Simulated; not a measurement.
# CH₄FInSe: a spread of methods and bases

How do the results and run time of CH₄FInSe respond when the settings are drawn wide?

Program: an electronic-structure code, Gaussian basis. Level of theory: the settings change from run to run. These are calculated values, not measurements.

## Step 1: The relaxed structure

The geometry comes from an earlier relaxation with PBE0-D4 in a triple-zeta def2 set; it is a stationary point, not always the lowest conformer. In takes a core potential in def2 sets; no spin-orbit term is included.

8 atoms, charge 0, spin multiplicity 1.

Atoms are counted from 1 here; the program's logs count them from 0.

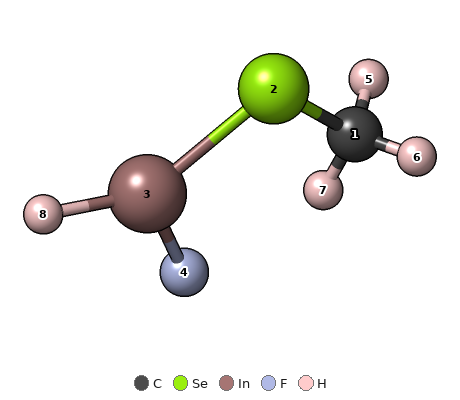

The geometry (carbon dark grey, selenium green, indium brown, fluorine light blue, hydrogen pink); atoms are numbered from 1 in the order of the file.

Geometry (Å):

```xyz
8
charge 0, multiplicity 1
C    -0.5248    1.2953   -0.4531
Se   -0.5563    0.5286    1.3582
In    0.5844   -1.5943    0.8349
F     0.9903   -1.5502   -1.0888
H    -1.5543    1.4712   -0.7565
H     0.0210    2.2347   -0.4059
H    -0.0390    0.6100   -1.1439
H     1.0787   -2.9954    1.6550
```

## Step 2: revPBE0/def2-SVPD

Options: D4 dispersion.

File in.yaml:

```yaml
crystal:
  periodic: [false, false, false]
  atoms:
    - {symbol: C, position_ang: [-0.524820, 1.295277, -0.453094]}
    - {symbol: Se, position_ang: [-0.556288, 0.528608, 1.358248]}
    - {symbol: In, position_ang: [0.584360, -1.594339, 0.834880]}
    - {symbol: F, position_ang: [0.990316, -1.550169, -1.088767]}
    - {symbol: H, position_ang: [-1.554303, 1.471244, -0.756465]}
    - {symbol: H, position_ang: [0.021044, 2.234749, -0.405892]}
    - {symbol: H, position_ang: [-0.039000, 0.609991, -1.143873]}
    - {symbol: H, position_ang: [1.078711, -2.995361, 1.654953]}
basis:
  gaussian: {orbitals: def2-SVPD}
hamiltonian: {xc: {name: revPBE0}, dispersion: d4}
```

Run with:

```sh
$ dft run in.yaml --threads 4 --pin off --events-out ev --progress --plain --max-ram 10444MiB
```

Log:

```text
Functional definition: revPBE0
  name "revPBE0"
  cite "Zhang & Yang, Phys. Rev. Lett. 80, 890 (1998) doi:10.1103/PhysRevLett.80.890"
  cite "Adamo & Barone, J. Chem. Phys. 110, 6158 (1999) doi:10.1063/1.478522"
  cite "Perdew, Burke & Ernzerhof, Phys. Rev. Lett. 77, 3865 (1996) doi:10.1103/PhysRevLett.77.3865"
  parameter a = 0.25
  parameter kappa = 1.245
  parameter beta = 0.06672455060314922
  exchange = (1 - a)*pbe_x(kappa = kappa, mu = beta*pi^2/3) + a*exact_x
  correlation = pbe_c(beta = beta)
1499 factors; their error is unknown
mean field evaluation 1: about -74322.2987 eV, gradient 5.3e1 eV
mean field evaluation 2: about -74304.5206 eV, gradient 1.1e2 eV
mean field evaluation 4: about -74327.9583 eV, gradient 5.8e0 eV
mean field evaluation 8: about -74328.0337 eV, gradient 7.2e-2 eV
mean field evaluation 16: about -74328.2955 eV, gradient 5.7e-5 eV
mean field -74328.29548037 eV, -2731.5144773753 hartree, gradient 5.7e-5 eV, S^2 0.000000; 0 other end points of the search recorded, 0 dependent functions left out
reference -74328.29553794 eV, -2731.5144794910 hartree; 37, 37 occupied and 111, 111 virtual orbitals, 1499 factors
Total energy: -74328.70201620 eV, -2731.5294172915 hartree
```

Run time: 2.3 s. Hardware: 4 threads of Arm Neoverse V1, shared host.

## Step 3: r2SCAN0/x2c-TZVPPall

Set apart from the defaults: unrestricted orbitals, D4 dispersion, high accuracy.

in.yaml, as its differences from that of step 2:

```diff
@@ -12,3 +12,6 @@
 basis:
-  gaussian: {orbitals: def2-SVPD}
-hamiltonian: {xc: {name: revPBE0}, dispersion: d4}
+  gaussian: {orbitals: x2c-TZVPPall}
+magnetization: {spin_polarized: true, initial_magnetization: 0}
+hamiltonian: {xc: {name: r2SCAN0}, dispersion: d4}
+accuracy: high
+output: {forces: true}
```

Launched as before.

Log, cut to the lines that bear on the results:

```text
Functional definition: r2SCAN0
  name "r2SCAN0"
  cite "Bursch, Neugebauer, Ehlert & Grimme, J. Chem. Phys. 156, 134105 (2022) doi:10.1063/5.0086040"
  cite "Furness, Kaplan, Ning, Perdew & Sun, J. Phys. Chem. Lett. 11, 8208 (2020) doi:10.1021/acs.jpclett.0c02405"
  cite "Furness, Kaplan, Ning, Perdew & Sun, J. Phys. Chem. Lett. 11, 9248 (2020) doi:10.1021/acs.jpclett.0c03077"
  parent r2scan
[...]
3920 factors; integrals over basis functions are off by at most 1.6e-8 eV
[...]
mean field -229973.97131486 eV, -8451.3875638647 hartree, gradient 3.6e-8 eV, S^2 0.000000; 0 other end points of the search recorded, 0 dependent functions left out
[...]
reference -229973.97131826 eV, -8451.3875639898 hartree; 51, 51 occupied and 175, 175 virtual orbitals, 3920 factors
Total energy: -229974.01959864 eV, -8451.3893382607 hartree
Relativity: scalar
Atom 0 at    -0.524820     1.295277    -0.453094 Å, force     0.013776     0.038020    -0.149482 eV/Å
Atom 1 at    -0.556288     0.528608     1.358248 Å, force     0.050055    -0.067132    -0.079257 eV/Å
Atom 2 at     0.584360    -1.594339     0.834880 Å, force     0.005862     0.050929    -0.134959 eV/Å
Atom 3 at     0.990316    -1.550169    -1.088767 Å, force    -0.045743     0.005205     0.194195 eV/Å
Atom 4 at    -1.554303     1.471244    -0.756465 Å, force     0.180499    -0.038664     0.070920 eV/Å
Atom 5 at     0.021044     2.234749    -0.405892 Å, force    -0.095495    -0.172309     0.009858 eV/Å
Atom 6 at    -0.039000     0.609991    -1.143873 Å, force    -0.085417     0.117013     0.129069 eV/Å
Atom 7 at     1.078711    -2.995361     1.654953 Å, force    -0.023537     0.066937    -0.040343 eV/Å
Dipole moment:    -0.083820     0.032856     0.304954 e Å
```

Wall time 55 s (4 threads of Arm Neoverse V1, shared host); peak memory 2.2 GiB.

Largest force 0.200 eV/Å, dipole 1.53 D, ⟨S²⟩ 0.000.

## Step 4: SVWN5/def2-SVP

in.yaml, as its differences from that of step 3:

```diff
@@ -12,6 +12,4 @@
 basis:
-  gaussian: {orbitals: x2c-TZVPPall}
-magnetization: {spin_polarized: true, initial_magnetization: 0}
-hamiltonian: {xc: {name: r2SCAN0}, dispersion: d4}
-accuracy: high
+  gaussian: {orbitals: def2-SVP}
+hamiltonian: {xc: {name: SVWN5}}
 output: {forces: true}
```

Launched as before.

Log, cut to the lines that bear on the results:

```text
Functional definition: SVWN5
  name "SVWN5"
  cite "Dirac, Proc. Camb. Phil. Soc. 26, 376 (1930) doi:10.1017/S0305004100016108"
  cite "Slater, Phys. Rev. 81, 385 (1951) doi:10.1103/PhysRev.81.385"
  cite "Vosko, Wilk & Nusair, Can. J. Phys. 58, 1200 (1980) doi:10.1139/p80-159"
[...]
1200 factors; their error is unknown
[...]
mean field -74203.87894799 eV, -2726.9422541431 hartree, gradient 1.9e-5 eV, S^2 0.000000; 0 other end points of the search recorded, 0 dependent functions left out
[...]
reference -74203.87899075 eV, -2726.9422557144 hartree; 37, 37 occupied and 69, 69 virtual orbitals, 1200 factors
Total energy: -74203.87899075 eV, -2726.9422557144 hartree
Atom 0 at    -0.524820     1.295277    -0.453094 Å, force    -0.013044    -0.311755     0.733657 eV/Å
Atom 1 at    -0.556288     0.528608     1.358248 Å, force    -0.004110     0.064656    -0.121989 eV/Å
Atom 2 at     0.584360    -1.594339     0.834880 Å, force    -0.046561     0.096817     0.000897 eV/Å
Atom 3 at     0.990316    -1.550169    -1.088767 Å, force    -0.047048     0.131537    -0.073925 eV/Å
Atom 4 at    -1.554303     1.471244    -0.756465 Å, force    -0.624502     0.101116    -0.190668 eV/Å
Atom 5 at     0.021044     2.234749    -0.405892 Å, force     0.338150     0.567830     0.023872 eV/Å
Atom 6 at    -0.039000     0.609991    -1.143873 Å, force     0.371143    -0.577690    -0.411911 eV/Å
Atom 7 at     1.078711    -2.995361     1.654953 Å, force     0.025972    -0.072513     0.040067 eV/Å
Dipole moment:    -0.085577     0.057325     0.259827 e Å
```

Run time: 0.75 s. Hardware: 4 threads of Arm Neoverse V1, shared host.

Largest force 0.801 eV/Å, dipole 1.34 D.

## Step 5: RPBE/def2-TZVP

Set apart from the defaults: charge +1, multiplicity 2, atoms shaken by 0.03 Å, D3(BJ) with three-body dispersion.

File in.yaml:

```yaml
crystal:
  periodic: [false, false, false]
  atoms:
    - {symbol: C, position_ang: [-0.529642, 1.360825, -0.460331]}
    - {symbol: Se, position_ang: [-0.603773, 0.556944, 1.371359]}
    - {symbol: In, position_ang: [0.555560, -1.583267, 0.860657]}
    - {symbol: F, position_ang: [0.981744, -1.526368, -1.076495]}
    - {symbol: H, position_ang: [-1.530604, 1.419073, -0.749553]}
    - {symbol: H, position_ang: [0.074621, 2.239032, -0.425159]}
    - {symbol: H, position_ang: [-0.036788, 0.540185, -1.098339]}
    - {symbol: H, position_ang: [1.106659, -2.996910, 1.611929]}
basis:
  gaussian: {orbitals: def2-TZVP}
total_charge: 1
magnetization: {spin_polarized: true, initial_magnetization: 1}
hamiltonian: {xc: {name: RPBE}, dispersion: d3bjatm}
```

Launched as before.

Log:

```text
Functional definition: RPBE
  name "RPBE"
  cite "Hammer, Hansen & Nørskov, Phys. Rev. B 59, 7413 (1999) doi:10.1103/PhysRevB.59.7413"
  cite "Perdew, Burke & Ernzerhof, Phys. Rev. Lett. 77, 3865 (1996) doi:10.1103/PhysRevLett.77.3865"
  parameter kappa = 0.804
  parameter beta = 0.06672455060314922
  exchange = rpbe_x(kappa = kappa, mu = beta*pi^2/3)
  correlation = pbe_c(beta = beta)
1287 factors; their error is unknown
mean field evaluation 1: about -74311.7970 eV, gradient 7.8e1 eV
mean field evaluation 2: about -73971.7876 eV, gradient 1.9e2 eV
mean field evaluation 4: about -74331.8510 eV, gradient 2.3e1 eV
mean field evaluation 8: about -74334.8195 eV, gradient 8.4e-1 eV
mean field evaluation 16: about -74334.7809 eV, gradient 5.5e-3 eV
mean field evaluation 32: about -74334.7564 eV, gradient 1.1e0 eV
mean field -74334.78089535 eV, -2731.7528119801 hartree, gradient 4.1e-5 eV, S^2 0.753909; 6 other end points of the search recorded, 0 dependent functions left out
reference -74334.78094485 eV, -2731.7528137990 hartree; 37, 36 occupied and 147, 148 virtual orbitals, 1287 factors
Total energy: -74336.08067865 eV, -2731.8005781352 hartree
```

It took 6.5 s on 4 threads of Arm Neoverse V1, shared host.

⟨S²⟩ 0.754.

## Step 6: revPBE/def2-SVP

This run has unrestricted orbitals.

File in.yaml:

```yaml
crystal:
  periodic: [false, false, false]
  atoms:
    - {symbol: C, position_ang: [-0.524820, 1.295277, -0.453094]}
    - {symbol: Se, position_ang: [-0.556288, 0.528608, 1.358248]}
    - {symbol: In, position_ang: [0.584360, -1.594339, 0.834880]}
    - {symbol: F, position_ang: [0.990316, -1.550169, -1.088767]}
    - {symbol: H, position_ang: [-1.554303, 1.471244, -0.756465]}
    - {symbol: H, position_ang: [0.021044, 2.234749, -0.405892]}
    - {symbol: H, position_ang: [-0.039000, 0.609991, -1.143873]}
    - {symbol: H, position_ang: [1.078711, -2.995361, 1.654953]}
basis:
  gaussian: {orbitals: def2-SVP}
magnetization: {spin_polarized: true, initial_magnetization: 0}
hamiltonian: {xc: {name: revPBE}}
output: {forces: true}
```

Launched as before.

Log, cut to the lines that bear on the results:

```text
Functional definition: revPBE
  name "revPBE"
  cite "Zhang & Yang, Phys. Rev. Lett. 80, 890 (1998) doi:10.1103/PhysRevLett.80.890"
  cite "Perdew, Burke & Ernzerhof, Phys. Rev. Lett. 77, 3865 (1996) doi:10.1103/PhysRevLett.77.3865"
[...]
1200 factors; their error is unknown
[...]
mean field -74327.64064244 eV, -2731.4904125252 hartree, gradient 2.5e-5 eV, S^2 0.000000; 0 other end points of the search recorded, 0 dependent functions left out
[...]
reference -74327.64069912 eV, -2731.4904146084 hartree; 37, 37 occupied and 69, 69 virtual orbitals, 1200 factors
Total energy: -74327.64069912 eV, -2731.4904146084 hartree
Atom 0 at    -0.524820     1.295277    -0.453094 Å, force     0.008634    -0.085082     0.142942 eV/Å
Atom 1 at    -0.556288     0.528608     1.358248 Å, force    -0.321118     0.385388     0.609862 eV/Å
Atom 2 at     0.584360    -1.594339     0.834880 Å, force     0.028097    -0.296062     0.518018 eV/Å
Atom 3 at     0.990316    -1.550169    -1.088767 Å, force     0.191484     0.008481    -0.880688 eV/Å
Atom 4 at    -1.554303     1.471244    -0.756465 Å, force    -0.579417     0.118924    -0.200321 eV/Å
Atom 5 at     0.021044     2.234749    -0.405892 Å, force     0.302919     0.546699    -0.003612 eV/Å
Atom 6 at    -0.039000     0.609991    -1.143873 Å, force     0.268660    -0.380992    -0.378427 eV/Å
Atom 7 at     1.078711    -2.995361     1.654953 Å, force     0.100741    -0.297355     0.192226 eV/Å
Dipole moment:    -0.079164     0.049045     0.248940 e Å
```

Wall time 1.8 s (4 threads of Arm Neoverse V1, shared host).

Largest force 0.901 eV/Å, dipole 1.28 D, ⟨S²⟩ 0.000.

(Part 1 of 2 ends here.)
